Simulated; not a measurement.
# NiBi: single-point calculation (part 1 of 2)

The run: single-point calculation of NiBi (Cmcm, 4 atoms in the cell). Method and program: DFT, PBE, PAW with the program's default frozen-core files, scalar-relativistic, spin-polarised.

The structure derives from an entry of the Crystallography Open Database. It belongs to a series of runs on one base structure; here: parallel moments, PAW files. Figures and captions count atoms from 1; the log counts them from 0 in places.

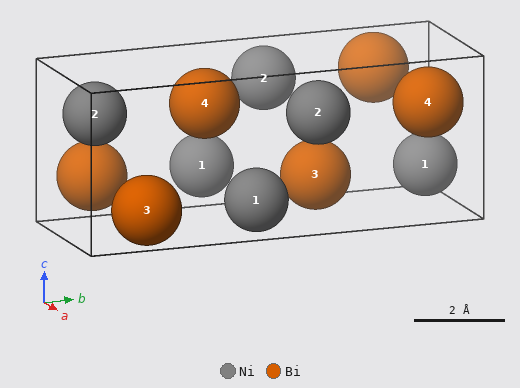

Figure 1. The input geometry (spheres-only view of the cell 2 times as large as that of the calculation, set on its symmetry axes, seen slightly off an axis; atoms are numbered from 1 in the order of the input).

Results in brief

| quantity | value |
| --- | --- |
| outcome | converged |
| space group (tolerance 0.01 Å) | Cmcm (63) |
| electrons treated | 66 |
| free energy | −36470.5574 eV |
| Fermi energy | 20.587 eV |
| net moment of the cell | 0.00 μB |
| integrated absolute moment | 0.00 μB |
| pressure | 42.54 GPa |
| largest force (length of the vector) | 0.357 eV/Å |
| hardware | 2 threads of Intel Xeon @ 2.50GHz (Skylake/Cascade Lake), 16 GiB of memory available, shared host |
| wall time | 56 s (CPU time 1.8 min) |
| peak memory | 0.84 GiB |

Warnings of the run: some starting moments were not kept. Spin–orbit coupling is left out, which matters for Bi. The cell is under a pressure of 43 GPa at this level, so it is not at its equilibrium volume.

The input
```yaml
crystal:
  lattice:
    - [1.69365, -4.70395, 0.0]
    - [1.69365, 4.70395, 0.0]
    - [0.0, 0.0, 3.7587]
  atoms:
    - { symbol: Ni, position: [0.5788, 0.4212, 0.25], spin: 1.5 }
    - { symbol: Ni, position: [0.4212, 0.5788, 0.75], spin: 1.5 }
    - { symbol: Bi, position: [0.8586, 0.1414, 0.25] }
    - { symbol: Bi, position: [0.1414, 0.8586, 0.75] }
magnetization:
  spin_polarized: true
kpoints:
  mp_grid: { grid: [11, 11, 9] }
scf:
  occupations: { method: fermi_dirac, width: 0.05 }
  lower_state_search: "off"
hamiltonian:
  xc: pbe
  pseudopotentials: { kind: paw }
output:
  forces: true
  stress: true
  eigenvalues: true
  populations: true
  write_density: true
  write_potential: true
  elf: true
  volumetric_format: npy
```

Run as:
```bash
dft run input.yaml --threads 2 --pin off --max-ram 6144MiB --backend cpu --events-out ev --progress --plain --runs-dir out
```

Log
```
Engine: dft, x86_64-unknown-linux-gnu
Pseudopotentials: kind: paw
Pseudopotential: Ni, paw, valence charge 18, recommended cutoff 420 eV (normal), Ni.paw
Pseudopotential: Bi, paw, valence charge 15, recommended cutoff 420 eV (normal), Bi.paw
Functional definition: PBE
  parameter kappa = 0.804
  parameter beta = 0.06672455060314922
  exchange = pbe_x(kappa = kappa, mu = beta*pi^2/3)
  correlation = pbe_c(beta = beta)
Crystal: 4 atoms, lattice volume = 59.890 Å³
Basis set: ecut = 420 eV, 1183 PW (Γ), exchange–correlation on 72×72×54 points (8 copies of the dense FFT grid, shifted against one another)
Bands: 42, of which v1, the nominal top of the filled ones, is band 33 counted from 1 (32 counted from 0)
Symmetry: 8 space group operations
Space group: Cmcm (ITA 63), of the structure as read, at distance tolerance 3.9e-5 Å
Magnetic group: BNS 63.457 (UNI 555), of the structure as read, at distance tolerance 3.9e-5 Å
k-points: 180 of 1089
Non-local potential: Ni, projectors of the file, l = 0: 3, l = 1: 2, l = 2: 3, l = 3: 1
Non-local potential: Bi, projectors of the file, l = 0: 2, l = 1: 2, l = 2: 2, l = 3: 2
PAW form: soft (Blöchl's): semilocal exchange-correlation on the pseudo side does not see the compensation charge
PAW one-centre angular grid: Ni, 590 points (default); XC on 64 Gauss nodes
PAW one-centre angular grid: Bi, 590 points (default); XC on 64 Gauss nodes
Initial density: superposition of atomic densities (chi_scale 0.1, normalization cell)
Starting moments: Σ|m| = 3 μB on 2 of 4 sites
Initial wavefunctions: pseudopotential atomic-orbital guess
Functional: x = pbe(κ = 0.804, μ = 0.2195149727645171), c = pbe(β = 0.06672455060314922)
SCF iter   1: F=—  HF=-36473.319502 eV  |F-HF|=—  |Δ(HF+E_count)|=         —  Δρ=2.01e-1 (↑2.67e-2 ↓2.01e-1)  dr2=2.18e1  dr2_m=6.19e0  M=0.309 μB ∫|m|=0.448 μB  β_m=0.30  ethr=3.10e-3  ⟨swp⟩=8.1  Hψ=64238  notcnv=0  defer=36
preconditioner: auto → Kerker (q_TF=auto, 2.773 Å⁻¹)  [metal: Δε(μ)=0.007 eV  Ē_g=17.785 eV  σ=0.050 eV  W_gap=0.04  n_scr=26 (ndim 8)  ℏωp=33.9 eV  f_vac=0.000  D(μ)=1.05/eV (n_scr^D=4)]
spin=Collinear: Kerker preconditioning applied to the charge; magnetization (m = ρ↑ − ρ↓) channel mixes plain (no charge-response kernel on spin).
SCF iter   2: F=—  HF=-36471.203449 eV  |F-HF|=—  |Δ(HF+E_count)|=    2.12e0  Δρ=7.57e-2 (↑7.57e-2 ↓6.76e-2)  dr2=2.02e0  dr2_m=2.58e0  M=0.399 μB ∫|m|=0.586 μB  β_m=0.30  ethr=3.10e-3  ⟨swp⟩=3.0  Hψ=33925  notcnv=0  defer=1037
SCF iter   3: F=—  HF=-36470.902202 eV  |F-HF|=—  |Δ(HF+E_count)|=   3.01e-1  Δρ=6.71e-2 (↑4.52e-2 ↓6.71e-2)  dr2=2.02e0  dr2_m=1.61e0  M=0.295 μB ∫|m|=0.457 μB  β_m=0.30  ethr=3.06e-3  ⟨swp⟩=2.4  Hψ=21940  notcnv=0  defer=1012
SCF iter   4: F=—  HF=-36470.496953 eV  |F-HF|=—  |Δ(HF+E_count)|=   4.05e-1  Δρ=6.36e-2 (↑6.36e-2 ↓1.04e-2)  dr2=1.44e0  dr2_m=6.96e-1  M=0.360 μB ∫|m|=0.505 μB  β_m=0.30  ethr=3.06e-3  ⟨swp⟩=3.1  Hψ=23569  notcnv=0  defer=1012
SCF iter   5: F=—  HF=-36470.468112 eV  |F-HF|=—  |Δ(HF+E_count)|=   2.88e-2  Δρ=3.68e-2 (↑3.68e-2 ↓2.62e-2)  dr2=5.69e-2  dr2_m=5.41e-1  M=0.236 μB ∫|m|=0.373 μB  β_m=0.30  ethr=2.18e-3  ⟨swp⟩=2.1  Hψ=20216  notcnv=0  defer=959
SCF iter   6: F=—  HF=-36470.515675 eV  |F-HF|=—  |Δ(HF+E_count)|=   4.76e-2  Δρ=3.20e-2 (↑3.20e-2 ↓1.78e-2)  dr2=1.22e-1  dr2_m=3.38e-1  M=0.189 μB ∫|m|=0.314 μB  β_m=0.30  ethr=8.62e-5  ⟨swp⟩=2.1  Hψ=20098  notcnv=0  defer=959
Mixer restart at iter 6: flushing history
spin-set hold released at iteration 6 (site moments contracting): the magnetisation degrees of freedom join the quasi-Newton model from the next iteration; the mixer history was flushed
SCF iter   7: F=—  HF=-36470.523402 eV  |F-HF|=—  |Δ(HF+E_count)|=   7.73e-3  Δρ=2.19e-2 (↑1.90e-2 ↓2.19e-2)  dr2=3.85e-3  dr2_m=2.28e-1  M=0.142 μB ∫|m|=0.250 μB  β_m=0.65  ethr=8.62e-5  ⟨swp⟩=2.0  Hψ=20150  notcnv=0  defer=962
SCF iter   8: F=—  HF=-36470.587321 eV  |F-HF|=—  |Δ(HF+E_count)|=   6.39e-2  Δρ=2.27e-2 (↑2.27e-2 ↓4.02e-3)  dr2=2.78e-1  dr2_m=5.07e-2  M=0.066 μB ∫|m|=0.134 μB  β_m=0.65  ethr=5.83e-6  ⟨swp⟩=3.0  Hψ=34935  notcnv=0  defer=978
SCF iter   9: F=—  HF=-36470.559740 eV  |F-HF|=—  |Δ(HF+E_count)|=   2.76e-2  Δρ=3.70e-3 (↑3.70e-3 ↓3.43e-3)  dr2=2.18e-2  dr2_m=1.26e-4  M=-0.005 μB ∫|m|=0.011 μB  β_m=0.70  ethr=5.83e-6  ⟨swp⟩=2.9  Hψ=31997  notcnv=0  defer=983
SCF iter  10: F=—  HF=-36470.557343 eV  |F-HF|=—  |Δ(HF+E_count)|=   2.40e-3  Δρ=8.47e-4 (↑1.18e-4 ↓8.47e-4)  dr2=3.98e-4  dr2_m=1.00e-4  M=0.002 μB ∫|m|=0.009 μB  β_m=0.79  ethr=5.83e-6  ⟨swp⟩=2.0  Hψ=21644  notcnv=0  defer=976
SCF iter  11: F=—  HF=-36470.557352 eV  |F-HF|=—  |Δ(HF+E_count)|=   9.39e-6  Δρ=2.74e-4 (↑2.74e-4 ↓1.68e-4)  dr2=6.26e-5  dr2_m=2.12e-6  M=0.000 μB ∫|m|=0.002 μB  β_m=0.90  ethr=6.03e-7  ⟨swp⟩=1.8  Hψ=16648  notcnv=0  defer=976
SCF iter  12: F=—  HF=-36470.557355 eV  |F-HF|=—  |Δ(HF+E_count)|=   2.78e-6  Δρ=4.44e-5 (↑4.44e-5 ↓1.45e-5)  dr2=9.11e-7  dr2_m=2.71e-7  M=0.000 μB ∫|m|=0.001 μB  β_m=0.92  ethr=9.48e-8  ⟨swp⟩=1.5  Hψ=15686  notcnv=0  defer=976
SCF iter  13: F=—  HF=-36470.557355 eV  |F-HF|=—  |Δ(HF+E_count)|=   1.80e-7  Δρ=1.28e-5 (↑7.43e-6 ↓1.28e-5)  dr2=2.97e-7  dr2_m=7.56e-9  M=0.000 μB ∫|m|=0.000 μB  β_m=0.96  ethr=1.38e-9  ⟨swp⟩=2.0  Hψ=22620  notcnv=0  defer=976
iter 14 did not close the SCF: its close was put off for a magnetic moment that had not settled (scf_convergence_deferred on its scf_iter line)
SCF iter  14: F=-36470.557355 eV  HF=-36470.557355 eV  |F-HF|=1.65e-8  |Δ(HF+E_count)|=   2.81e-8  Δρ=2.69e-6 (↑2.69e-6 ↓2.40e-6)  dr2=2.04e-8  dr2_m=8.23e-11  M=-0.000 μB ∫|m|=0.000 μB  β_m=0.90  ethr=1.52e-10  ⟨swp⟩=15.0  Hψ=113975  notcnv=0
SCF iter  15: F=-36470.557355 eV  HF=-36470.557355 eV  |F-HF|=2.76e-10  |Δ(HF+E_count)|=   3.37e-9  Δρ=6.50e-7 (↑3.67e-7 ↓6.50e-7)  dr2=5.11e-10  dr2_m=4.60e-11  M=-0.000 μB ∫|m|=0.000 μB  ethr=3.09e-11  ⟨swp⟩=6.0  Hψ=90116  notcnv=0
WARN: the starting moments were not kept: the SCF closed with an absolute magnetisation of 9.0e-6 μB, where they sum to 3 μB in size (2 sites). That is at most 0.1 of that sum. Measured as dr2_m measures the in/out step, that magnetisation stands 2.5e-11 eV from none, at or under the dr2_threshold of 1.0e-7 eV: it is no larger than a step whose dr2_m would equal this threshold. The system may hold no moment; this SCF shows only that its start led to no more than that. To try another start: raise the starting moments (crystal.atoms[].spin, magnetization.per_species, magnetization.initial_magnetization, or on a non-collinear deck that types none of these the spinor_matrix: blocks that start its atoms; where the total moment is fixed, keep their sum and leave initial_magnetization as it is; typed ones take the place of any that the run laid by itself, positive ones on a crystal's lanthanoids without a Hubbard term where scf.initial_density.shell_occupations: [] is typed) or, if the notice of its spin-set hold's release reads "site moments contracting" or "site moments show no strong build", lengthen the hold (scf.mixing.spin_hold: { on: { confirm: 4 } }). Each may lead to a state that holds a moment. A second SCF, from the converged charge density, with the starting moments and any scf.initial_density.shell_occupations laid on it anew, would have followed, and was not run: the deck does not ask for one (magnetization.retry_lost_moments is false, the default). To let it run, set magnetization.retry_lost_moments: true and run the deck again, where that key's refused combinations let it; where memory then withholds it, that run's warning says so.
SCF 1 converged in 15 iterations: F = -36470.557355 eV  dr2 = 5.11e-10
  greatest PAW one-centre occupation: 1.001 electrons in one spin orbital (limit 2), on the Ni atom at site 1 (counted from 0), in its partial waves of l = 1
```

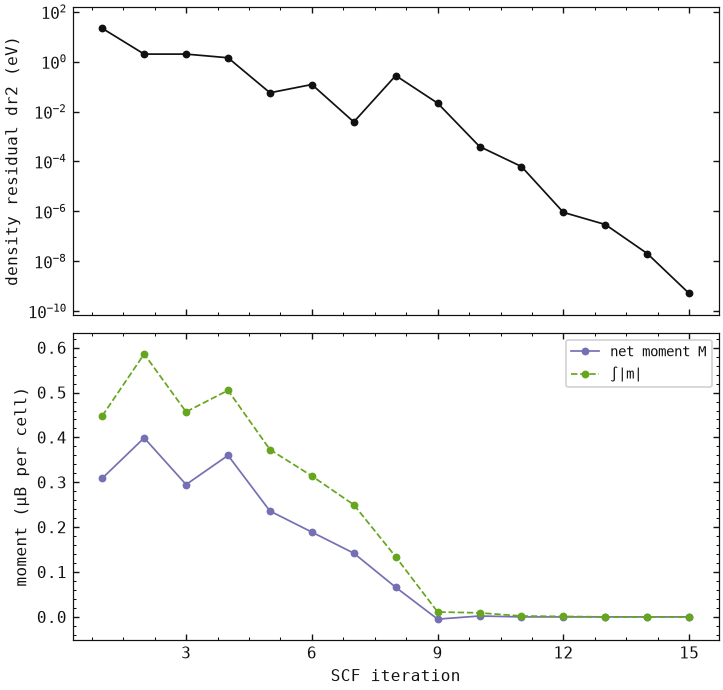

Figure 2. Convergence of the self-consistent field: density residual dr2 and magnetic moment against the SCF iteration. The residual falls unevenly and jumps up by a factor of two or more 2 times on the way down. The net moment goes from 0.3 to 0.0 μB per cell, and ∫|m| falls to zero.

```
SCF converged after 15 iterations
Magnetization: -0.0000 μB (33.0000 up, 33.0000 down)
Absolute magnetization: 0.0000 μB (∫|ρ↑−ρ↓|, with the PAW one-centre terms)
Spin contamination: 0.0000 ħ² per cell (⟨S²⟩ above its minimum at these occupations)
Per-site moments (μB) at R_I (Å): [(-1.2610139275851417e-6, 0.9874453355534454), (-1.2610139273783864e-6, 0.9874453355534454), (-3.285689668417602e-7, 1.0714881549839672), (-3.285689668710245e-7, 1.0714881549839672)]
Free energy (F): -36470.557355 eV
Harris-Foulkes:  -36470.557355 eV  (|F-HF|=2.76e-10)
Internal energy: -36470.544236 eV  (E = F + TS)
E sigma→0 (E₀):  -36470.550796 eV
Entropy (-TS):   -0.013119 eV (-3.280 meV/atom)
Fermi energy:    20.586886 eV
--- Per-component energies (eV) ---
  E_band       = -417.119200
  E_kinetic    = 1198.843254
  E_local      = -10132.269740  (includes V_loc(G=0)·N_el)
  E_nonlocal   = 2408.373633
  E_hartree    = 4138.045440
  E_xc         = -480.017352
  E_vxc        = -518.396496  (∫ρ·V_xc dr)
  E_paw        = -24601.950251  (= ΣΔE_a)
  E_vpaw       = -1649.762083  (= ΣTr[D̂ρ^β])
  E_aug_tail   = 0.000125  (compensation charges beyond the density's cutoff)
  E_ewald      = -9001.569346
  E_smearing   = -0.013119  (= −TS)
  E_closure    = -0.000000  (closes the sum)
  Σ components = -36470.557355   (vs F -36470.557355, Δ=0.00e0)
--- Forces (eV/Å), atoms counted from 1 ---
  atom   1  Ni     0.00000000    -0.33139856    -0.00000000
  atom   2  Ni    -0.00000000     0.33139856     0.00000000
  atom   3  Bi    -0.00000000     0.35740746    -0.00000000
  atom   4  Bi     0.00000000    -0.35740746     0.00000000
  max |Σ_I F_I| component: 0.00e0 eV/Å
```
